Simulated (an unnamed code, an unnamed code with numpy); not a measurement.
# SiC (Moissanite 3C): the band gap under zero-point and thermal motion, part 3 of 5

Aim: by how much do lattice vibrations shift the gap of SiC (Moissanite 3C) at 0 K and on heating?

unnamed code; DFT PBE, scalar-relativistic, plane waves, PAW.

So far, gap on the ground-state mesh (eV): step 2 (the cell as tabulated) 1.36; step 3 (curvature at the band edges) 1.36; step 6 (frozen phonon, amplitude 0.14626 amu½ Å) 1.12; step 9 (phonons, q mesh 3×3×3) 1.36. Also highest frequency (cm⁻¹): step 9 957.

**10. The crystal at rest, 54 atoms**

System of this step: SiC (Moissanite 3C). The cell holds 54 atoms: 27 Si and 27 C. Its edges and angles: a = 9.245 Å, b = 9.245 Å, c = 9.245 Å, α = 60.0°, β = 60.0°, γ = 60.0°. It derives from SiC, repeated 3×3×3.

input.yaml reads:

```yaml
crystal:
  lattice:
    - [0.0, 6.537, 6.537]
    - [6.537, 0.0, 6.537]
    - [6.537, 6.537, 0.0]
  atoms:
    - { symbol: Si, position: [0.0, 0.0, 0.0] }
    - { symbol: Si, position: [0.3333333333, 0.0, 0.0] }
    - { symbol: Si, position: [0.6666666667, 0.0, 0.0] }
    - { symbol: Si, position: [0.0, 0.3333333333, 0.0] }
    - { symbol: Si, position: [0.3333333333, 0.3333333333, 0.0] }
    - { symbol: Si, position: [0.6666666667, 0.3333333333, 0.0] }
    - { symbol: Si, position: [0.0, 0.6666666667, 0.0] }
    - { symbol: Si, position: [0.3333333333, 0.6666666667, 0.0] }
    - { symbol: Si, position: [0.6666666667, 0.6666666667, 0.0] }
    - { symbol: Si, position: [0.0, 0.0, 0.3333333333] }
    - { symbol: Si, position: [0.3333333333, 0.0, 0.3333333333] }
    - { symbol: Si, position: [0.6666666667, 0.0, 0.3333333333] }
    - { symbol: Si, position: [0.0, 0.3333333333, 0.3333333333] }
    - { symbol: Si, position: [0.3333333333, 0.3333333333, 0.3333333333] }
    - { symbol: Si, position: [0.6666666667, 0.3333333333, 0.3333333333] }
    - { symbol: Si, position: [0.0, 0.6666666667, 0.3333333333] }
    - { symbol: Si, position: [0.3333333333, 0.6666666667, 0.3333333333] }
    - { symbol: Si, position: [0.6666666667, 0.6666666667, 0.3333333333] }
    - { symbol: Si, position: [0.0, 0.0, 0.6666666667] }
    - { symbol: Si, position: [0.3333333333, 0.0, 0.6666666667] }
    - { symbol: Si, position: [0.6666666667, 0.0, 0.6666666667] }
    - { symbol: Si, position: [0.0, 0.3333333333, 0.6666666667] }
    - { symbol: Si, position: [0.3333333333, 0.3333333333, 0.6666666667] }
    - { symbol: Si, position: [0.6666666667, 0.3333333333, 0.6666666667] }
    - { symbol: Si, position: [0.0, 0.6666666667, 0.6666666667] }
    - { symbol: Si, position: [0.3333333333, 0.6666666667, 0.6666666667] }
    - { symbol: Si, position: [0.6666666667, 0.6666666667, 0.6666666667] }
    - { symbol: C, position: [0.25, 0.25, 0.25] }
    - { symbol: C, position: [0.5833333333, 0.25, 0.25] }
    - { symbol: C, position: [0.9166666667, 0.25, 0.25] }
    - { symbol: C, position: [0.25, 0.5833333333, 0.25] }
    - { symbol: C, position: [0.5833333333, 0.5833333333, 0.25] }
    - { symbol: C, position: [0.9166666667, 0.5833333333, 0.25] }
    - { symbol: C, position: [0.25, 0.9166666667, 0.25] }
    - { symbol: C, position: [0.5833333333, 0.9166666667, 0.25] }
    - { symbol: C, position: [0.9166666667, 0.9166666667, 0.25] }
    - { symbol: C, position: [0.25, 0.25, 0.5833333333] }
    - { symbol: C, position: [0.5833333333, 0.25, 0.5833333333] }
    - { symbol: C, position: [0.9166666667, 0.25, 0.5833333333] }
    - { symbol: C, position: [0.25, 0.5833333333, 0.5833333333] }
    - { symbol: C, position: [0.5833333333, 0.5833333333, 0.5833333333] }
    - { symbol: C, position: [0.9166666667, 0.5833333333, 0.5833333333] }
    - { symbol: C, position: [0.25, 0.9166666667, 0.5833333333] }
    - { symbol: C, position: [0.5833333333, 0.9166666667, 0.5833333333] }
    - { symbol: C, position: [0.9166666667, 0.9166666667, 0.5833333333] }
    - { symbol: C, position: [0.25, 0.25, 0.9166666667] }
    - { symbol: C, position: [0.5833333333, 0.25, 0.9166666667] }
    - { symbol: C, position: [0.9166666667, 0.25, 0.9166666667] }
    - { symbol: C, position: [0.25, 0.5833333333, 0.9166666667] }
    - { symbol: C, position: [0.5833333333, 0.5833333333, 0.9166666667] }
    - { symbol: C, position: [0.9166666667, 0.5833333333, 0.9166666667] }
    - { symbol: C, position: [0.25, 0.9166666667, 0.9166666667] }
    - { symbol: C, position: [0.5833333333, 0.9166666667, 0.9166666667] }
    - { symbol: C, position: [0.9166666667, 0.9166666667, 0.9166666667] }
kpoints:
  mp_grid: { grid: [2, 2, 2] }
hamiltonian:
  xc: pbe
scf:
  occupations: { method: gaussian, width: 0.01 }
  n_extra_bands: 13
output:
  stress: true
  eigenvalues: true
  eigenstates:
    kpoints: [[0.0, 0.0, 0.0], [0.0, 0.5, 0.5], [0.5, 0.0, 0.5], [0.5, 0.5, 0.0]]
```

The run is started by

```sh
$ dft run input.yaml --threads 4 --pin off --max-ram 16384MiB --backend cpu --events-out ev --progress --plain --runs-dir out
```

Numbers of over 12 decimals in the logs are rounded to 6 here.

The log of the run:

```text
[...]
Crystal: 54 atoms, lattice volume = 558.683 Å³
Basis set: ecut = 420 eV, 10969 PW (Γ)
Bands: 121, of which v1, the nominal top of the filled ones, is band 108 counted from 1 (107 counted from 0)
Symmetry: 648 space group operations
[...]
k-points: 3 of 8
[...]
-0.000000       3.312449       0.000000
        0.000000      -0.000000       3.312449
  P = ⅓ Tr σ = 3.3124 GPa (33.124 kbar)
--- Band table (eV) ---
  k-point 0: bands = [... 104 lower, 8.6428, 9.4872, 9.4872, 9.4872, 12.1207, 12.1207, 12.1207, 12.1207, ... 9 higher]
  k-point 1: bands = [... 104 lower, 9.1573, 9.1573, 9.1573, 9.1573, 12.2121, 12.2121, 12.2121, 12.2121, ... 9 higher]
  k-point 2: bands = [... 104 lower, 9.1100, 9.1100, 9.1100, 9.1100, 10.8406, 13.4762, 13.4762, 13.4762, ... 9 higher]
[key lines of the parts left out:]
SCF converged after 6 iterations
Free energy (F): -23952.956087 eV
Fermi energy:    10.163863 eV
```

The job ended after 21 s (4 threads of Arm Neoverse V1, shared host; peak memory 1.9 GiB; 79 s of CPU time).

The run ends at a pressure of 3.31 GPa.

**11. Thermal line, sign 1**

All modes are displaced at once by their r.m.s. amplitudes at 0 K with random signs.

input.yaml reads:

```yaml
crystal:
  lattice:
    - [0.0, 6.537, 6.537]
    - [6.537, 0.0, 6.537]
    - [6.537, 6.537, 0.0]
  atoms:
    - { symbol: Si, position: [0.0019312883, -0.0007716866, -0.0034362144] }
    - { symbol: Si, position: [0.3399928774, -0.0025616816, -0.0034462752] }
    - { symbol: Si, position: [0.6661028226, -0.0007757686, -0.0070940743] }
    - { symbol: Si, position: [0.0046503454, 0.3303510354, -0.0066220562] }
    - { symbol: Si, position: [0.3320160403, 0.3361046128, -0.0014443011] }
    - { symbol: Si, position: [0.662902243, 0.3300440579, 0.0081006793] }
    - { symbol: Si, position: [-0.0020265673, 0.6647962279, 0.0086894828] }
    - { symbol: Si, position: [0.33146521, 0.6679865572, -0.0045450272] }
    - { symbol: Si, position: [0.6586082187, 0.6561049884, 0.0096801842] }
    - { symbol: Si, position: [-0.0013590612, 0.0019500816, 0.3365351328] }
    - { symbol: Si, position: [0.3358371196, 0.0028725531, 0.3322413445] }
    - { symbol: Si, position: [0.6675535255, 0.0020071235, 0.3342547612] }
    - { symbol: Si, position: [-0.0088963128, 0.3340756161, 0.3423000834] }
    - { symbol: Si, position: [0.3311335639, 0.3368811021, 0.3338126229] }
    - { symbol: Si, position: [0.6653312323, 0.3294445503, 0.3380833426] }
    - { symbol: Si, position: [-0.0007365709, 0.6582773805, 0.340325334] }
    - { symbol: Si, position: [0.3208061031, 0.6770958593, 0.3286662522] }
    - { symbol: Si, position: [0.6547036265, 0.6810322575, 0.3300250942] }
    - { symbol: Si, position: [0.0044907885, 0.0041589755, 0.6612420504] }
    - { symbol: Si, position: [0.3352631048, -0.0015450835, 0.6691516362] }
    - { symbol: Si, position: [0.6672160248, 0.0017974631, 0.6634488239] }
    - { symbol: Si, position: [0.0041269637, 0.334680415, 0.6623423192] }
    - { symbol: Si, position: [0.3350653471, 0.3301315336, 0.6632725456] }
    - { symbol: Si, position: [0.6678363748, 0.3326395542, 0.6611803046] }
    - { symbol: Si, position: [-0.0002788358, 0.6635943889, 0.6698482334] }
    - { symbol: Si, position: [0.3429873738, 0.6629079756, 0.672993682] }
    - { symbol: Si, position: [0.6687535696, 0.6631186522, 0.6741663487] }
    - { symbol: C, position: [0.2438145322, 0.2562266655, 0.2466181666] }
    - { symbol: C, position: [0.5844967389, 0.2455944216, 0.2556703798] }
    - { symbol: C, position: [0.9199256646, 0.2482512646, 0.2596522359] }
    - { symbol: C, position: [0.2435056871, 0.5843258721, 0.2507553117] }
    - { symbol: C, position: [0.582245845, 0.57982342, 0.2508254579] }
    - { symbol: C, position: [0.9187896369, 0.5932518585, 0.248054746] }
    - { symbol: C, position: [0.249105551, 0.9295062855, 0.2522729598] }
    - { symbol: C, position: [0.5803234127, 0.9212480849, 0.2516281986] }
    - { symbol: C, position: [0.9308796584, 0.9188995119, 0.2401069905] }
    - { symbol: C, position: [0.2429952952, 0.257399967, 0.5834001518] }
    - { symbol: C, position: [0.5783392694, 0.2490236248, 0.5934420467] }
    - { symbol: C, position: [0.9150367472, 0.2506896611, 0.5811141454] }
    - { symbol: C, position: [0.2562917782, 0.5735714586, 0.5876953196] }
    - { symbol: C, position: [0.5869166897, 0.5880667253, 0.5779462934] }
    - { symbol: C, position: [0.9231172587, 0.5718092247, 0.5869807908] }
    - { symbol: C, position: [0.264515769, 0.9055146151, 0.5840022375] }
    - { symbol: C, position: [0.5955230448, 0.9059729273, 0.5809046997] }
    - { symbol: C, position: [0.9228569505, 0.9057682851, 0.5816397362] }
    - { symbol: C, position: [0.2482045021, 0.2552182237, 0.907947341] }
    - { symbol: C, position: [0.5870363622, 0.2479001289, 0.9032167413] }
    - { symbol: C, position: [0.9208356307, 0.2478587037, 0.9121559961] }
    - { symbol: C, position: [0.2555656674, 0.5883957202, 0.9134952439] }
    - { symbol: C, position: [0.5789089078, 0.5838237588, 0.9148390286] }
    - { symbol: C, position: [0.9090499273, 0.5907025413, 0.9166947144] }
    - { symbol: C, position: [0.2496545431, 0.9278827296, 0.9126547104] }
    - { symbol: C, position: [0.5776061969, 0.9145604442, 0.9153249867] }
    - { symbol: C, position: [0.9184188417, 0.9171346026, 0.9087579461] }
kpoints:
  mp_grid: { grid: [2, 2, 2] }
hamiltonian:
  xc: pbe
scf:
  occupations: { method: gaussian, width: 0.01 }
  n_extra_bands: 13
output:
  stress: true
  eigenvalues: true
  eigenstates:
    kpoints: [[0.0, 0.0, 0.0], [0.0, 0.5, 0.5], [0.5, 0.0, 0.5], [0.5, 0.5, 0.0]]
```

The log of the run:

```text
[...]
Crystal: 54 atoms, lattice volume = 558.683 Å³
Basis set: ecut = 420 eV, 10969 PW (Γ)
Bands: 121, of which v1, the nominal top of the filled ones, is band 108 counted from 1 (107 counted from 0)
Symmetry: 1 space group operations
[...]
k-points: 8
[...]
SCF iter   1: F=—  HF=-23950.025375 eV  |F-HF|=—  |Δ(HF+E_count)|=         —  Δρ=1.98e-3  dr2=2.05e-2  ethr=1.77e-3  ⟨swp⟩=7.6  Hψ=4990  notcnv=0
[...]
SCF iter   6: F=-23950.028089 eV  HF=-23950.028089 eV  |F-HF|=7.54e-9  |Δ(HF+E_count)|=   9.23e-8  Δρ=3.76e-6  dr2=8.69e-8  ethr=4.63e-11  ⟨swp⟩=9.0  Hψ=5561  notcnv=0
SCF 1 converged in 6 iterations: F = -23950.028089 eV  dr2 = 8.69e-8
[...]
SCF converged after 6 iterations
Free energy (F): -23950.028089 eV
[...]
Internal energy: -23950.028089 eV  (E = F + TS)
E sigma→0 (E₀):  -23950.028089 eV
Fermi energy:    10.211975 eV
[...]
--- Stress (GPa, compression-positive) ---
        4.418767       0.881687      -0.083095
        0.881687       4.545929      -0.401903
       -0.083095      -0.401903       4.617745
  P = ⅓ Tr σ = 4.5275 GPa (45.275 kbar)
--- Band table (eV; the first three rows and the last of 8) ---
  k-point 0: bands = [... 104 lower, 8.9493, 9.4693, 9.5624, 9.6155, 11.9314, 11.9873, 12.0551, 12.0973, ... 9 higher]
  k-point 1: bands = [... 104 lower, 9.0776, 9.2260, 9.2869, 9.3760, 12.0139, 12.0714, 12.1523, 12.2429, ... 9 higher]
  k-point 2: bands = [... 104 lower, 9.1103, 9.1671, 9.1954, 9.3436, 12.0206, 12.1192, 12.1386, 12.2055, ... 9 higher]
  k-point 7: bands = [... 104 lower, 9.0300, 9.2438, 9.2954, 9.3309, 11.9666, 12.0351, 12.1401, 12.2465, ... 9 higher]
```

Elapsed: 39 s, on 4 threads; peak memory 2.1 GiB; 2.5 min of CPU time.

Numbers from this step:

| Quantity | Value |
| --- | --- |
| free energy | -23950.0281 eV |
| pressure | 4.527 GPa |
| energy per atom | -443.5190 eV |

From the run's Fermi level; bands 1 to 108 are filled. Levels at the listed points:

```
 k1   k2   k3  band 106 (eV)  band 107 (eV)  band 108 (eV)  band 109 (eV)  band 110 (eV)  band 111 (eV)
  0    0    0        -0.7427        -0.6496        -0.5964           1.72          1.775          1.843
  0  0.5  0.5         -1.098         -1.017        -0.8968         0.6054           3.09          3.146
0.5    0  0.5         -1.098         -1.007        -0.9625         0.6073          3.076          3.116
0.5  0.5    0         -1.089        -0.9814        -0.9694         0.5964          3.081          3.146
```

The run ends at a pressure of 4.53 GPa.

**12. Thermal line, sign -1**

The mirror configuration, which cancels the odd orders.

input.yaml reads:

```yaml
crystal:
  lattice:
    - [0.0, 6.537, 6.537]
    - [6.537, 0.0, 6.537]
    - [6.537, 6.537, 0.0]
  atoms:
    - { symbol: Si, position: [-0.0019312883, 0.0007716866, 0.0034362144] }
    - { symbol: Si, position: [0.3266737893, 0.0025616816, 0.0034462752] }
    - { symbol: Si, position: [0.6672305107, 0.0007757686, 0.0070940743] }
    - { symbol: Si, position: [-0.0046503454, 0.3363156312, 0.0066220562] }
    - { symbol: Si, position: [0.3346506263, 0.3305620539, 0.0014443011] }
    - { symbol: Si, position: [0.6704310903, 0.3366226087, -0.0081006793] }
    - { symbol: Si, position: [0.0020265673, 0.6685371054, -0.0086894828] }
    - { symbol: Si, position: [0.3352014566, 0.6653467761, 0.0045450272] }
    - { symbol: Si, position: [0.6747251147, 0.6772283449, -0.0096801842] }
    - { symbol: Si, position: [0.0013590612, -0.0019500816, 0.3301315338] }
    - { symbol: Si, position: [0.3308295471, -0.0028725531, 0.3344253221] }
    - { symbol: Si, position: [0.6657798079, -0.0020071235, 0.3324119055] }
    - { symbol: Si, position: [0.0088963128, 0.3325910506, 0.3243665833] }
    - { symbol: Si, position: [0.3355331027, 0.3297855646, 0.3328540437] }
    - { symbol: Si, position: [0.668002101, 0.3372221163, 0.3285833241] }
    - { symbol: Si, position: [0.0007365709, 0.6750559529, 0.3263413327] }
    - { symbol: Si, position: [0.3458605635, 0.656237474, 0.3380004144] }
    - { symbol: Si, position: [0.6786297068, 0.6523010758, 0.3366415725] }
    - { symbol: Si, position: [-0.0044907885, -0.0041589755, 0.6720912829] }
    - { symbol: Si, position: [0.3314035618, 0.0015450835, 0.6641816971] }
    - { symbol: Si, position: [0.6661173086, -0.0017974631, 0.6698845094] }
    - { symbol: Si, position: [-0.0041269637, 0.3319862517, 0.6709910141] }
    - { symbol: Si, position: [0.3316013195, 0.3365351331, 0.6700607877] }
    - { symbol: Si, position: [0.6654969586, 0.3340271125, 0.6721530287] }
    - { symbol: Si, position: [0.0002788358, 0.6697389444, 0.6634850999] }
    - { symbol: Si, position: [0.3236792929, 0.6704253577, 0.6603396514] }
    - { symbol: Si, position: [0.6645797637, 0.6702146811, 0.6591669846] }
    - { symbol: C, position: [0.2561854678, 0.2437733345, 0.2533818334] }
    - { symbol: C, position: [0.5821699277, 0.2544055784, 0.2443296202] }
    - { symbol: C, position: [0.9134076687, 0.2517487354, 0.2403477641] }
    - { symbol: C, position: [0.2564943129, 0.5823407946, 0.2492446883] }
    - { symbol: C, position: [0.5844208217, 0.5868432466, 0.2491745421] }
    - { symbol: C, position: [0.9145436964, 0.5734148082, 0.251945254] }
    - { symbol: C, position: [0.250894449, 0.9038270478, 0.2477270402] }
    - { symbol: C, position: [0.586343254, 0.9120852484, 0.2483718014] }
    - { symbol: C, position: [0.9024536749, 0.9144338214, 0.2598930095] }
    - { symbol: C, position: [0.2570047048, 0.242600033, 0.5832665148] }
    - { symbol: C, position: [0.5883273973, 0.2509763752, 0.5732246199] }
    - { symbol: C, position: [0.9182965862, 0.2493103389, 0.5855525213] }
    - { symbol: C, position: [0.2437082218, 0.593095208, 0.5789713471] }
    - { symbol: C, position: [0.5797499769, 0.5785999413, 0.5887203732] }
    - { symbol: C, position: [0.9102160746, 0.5948574419, 0.5796858759] }
    - { symbol: C, position: [0.235484231, 0.9278187182, 0.5826644292] }
    - { symbol: C, position: [0.5711436219, 0.927360406, 0.5857619669] }
    - { symbol: C, position: [0.9104763829, 0.9275650482, 0.5850269305] }
    - { symbol: C, position: [0.2517954979, 0.2447817763, 0.9253859923] }
    - { symbol: C, position: [0.5796303044, 0.2520998711, 0.9301165921] }
    - { symbol: C, position: [0.9124977027, 0.2521412963, 0.9211773372] }
    - { symbol: C, position: [0.2444343326, 0.5782709464, 0.9198380894] }
    - { symbol: C, position: [0.5877577589, 0.5828429078, 0.9184943047] }
    - { symbol: C, position: [0.924283406, 0.5759641253, 0.9166386189] }
    - { symbol: C, position: [0.2503454569, 0.9054506037, 0.920678623] }
    - { symbol: C, position: [0.5890604697, 0.9187728892, 0.9180083466] }
    - { symbol: C, position: [0.9149144916, 0.9161987307, 0.9245753872] }
kpoints:
  mp_grid: { grid: [2, 2, 2] }
hamiltonian:
  xc: pbe
scf:
  occupations: { method: gaussian, width: 0.01 }
  n_extra_bands: 13
output:
  stress: true
  eigenvalues: true
  eigenstates:
    kpoints: [[0.0, 0.0, 0.0], [0.0, 0.5, 0.5], [0.5, 0.0, 0.5], [0.5, 0.5, 0.0]]
```

The log of the run:

```text
[...]
Crystal: 54 atoms, lattice volume = 558.683 Å³
Basis set: ecut = 420 eV, 10969 PW (Γ)
Bands: 121, of which v1, the nominal top of the filled ones, is band 108 counted from 1 (107 counted from 0)
Symmetry: 1 space group operations
[...]
k-points: 8
[...]
k-point 0: bands = [... 104 lower, 8.9536, 9.4700, 9.5527, 9.6382, 11.8512, 12.0332, 12.0906, 12.1159, ... 9 higher]
  k-point 1: bands = [... 104 lower, 9.0288, 9.1791, 9.2061, 9.3463, 12.0378, 12.0581, 12.0841, 12.2064, ... 9 higher]
  k-point 2: bands = [... 104 lower, 9.0842, 9.2187, 9.2473, 9.3427, 12.0559, 12.0762, 12.1193, 12.2355, ... 9 higher]
  k-point 7: bands = [... 104 lower, 9.0762, 9.1536, 9.2035, 9.4043, 11.9888, 12.0149, 12.0946, 12.2216, ... 9 higher]
[key lines of the parts left out:]
SCF converged after 6 iterations
Free energy (F): -23950.003340 eV
Fermi energy:    10.223725 eV
P = ⅓ Tr σ = 4.5207 GPa (45.207 kbar)
```

Elapsed: 39 s, on 4 threads; peak memory 2.1 GiB.

This step gave:

```yaml
free_energy: -23950.0033 eV
pressure: 4.521 GPa
energy_per_atom: -443.5186 eV
```

The run ends at a pressure of 4.52 GPa.

**13. The gap's renormalisation, supercell 3×3×3**

Each thermal configuration displaces all atoms of the supercell along all modes at once, with r.m.s. amplitudes and random signs, and is paired with its mirror image. A pair's edges are averaged and taken against the cell at rest. The pairs give the spread. Only the first pair of displaced runs is shown.

This step: DFT PBE, scalar-relativistic, plane waves, PAW (unnamed code with numpy post-processing).

Numbers from this step:

```yaml
gap_at_rest: 1.353 eV
modes_left_out: 0
atoms: 54
zero_point_renormalisation: -87.2 meV
froehlich_term_left_out: -82 meV at 0 K: isotropic Froehlich term of the waves longer than the supercell, not in the shifts above
```

Fixed cell; edges from the mean electrostatic potential; means over the degenerate sets; no Froehlich term for waves longer than the supercell. Renormalisation, by row:

| T (K) | pairs of lines | gap shift (meV) | standard error (meV) | valence edge (meV) | conduction edge (meV) | potential energy (meV/atom) | harmonic value (meV/atom) | pressure change (GPa) |
| --- | --- | --- | --- | --- | --- | --- | --- | --- |
| 0 | 4 | -87.2 | 2.9 | 61.4 | -25.8 | 54.54 | 54.48 | 1.2 |
| 300 | 4 | -100.1 | 3.3 | 69.9 | -30.3 | 62.81 | 62.84 | 1.25 |
| 600 | 4 | -142.6 | 4.6 | 98.1 | -44.5 | 89.93 | 90.15 | 1.63 |

Electron-phonon part at fixed cell. The gap by temperature:

```
temperature (K)  gap (eV)
              0      1.27
            300      1.25
            600      1.21
```

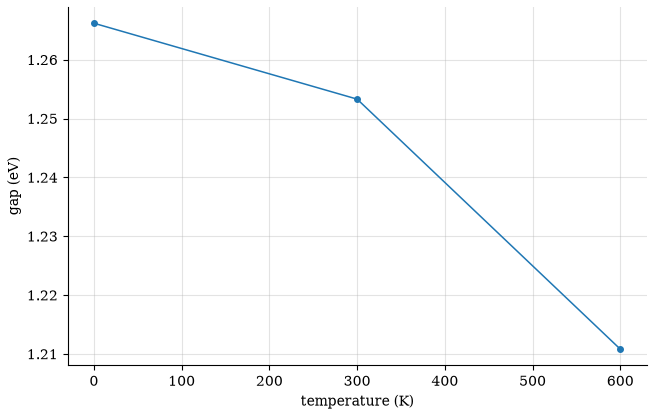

Gap, plotted against temperature.

(Continued in part 4 of 5.)

[Launcher and loader lines and one remark on files are left out of these logs.]

[Logs are printed without paths, hosts, clocks, repeated set-up lines and the standing remarks that a program may print on its own settings, such as how far it seeks lower states.]

[Hosts, paths, dates, database ids (printed as entryN), source tags and the programs' standing remarks are cut or masked in the printed files.]
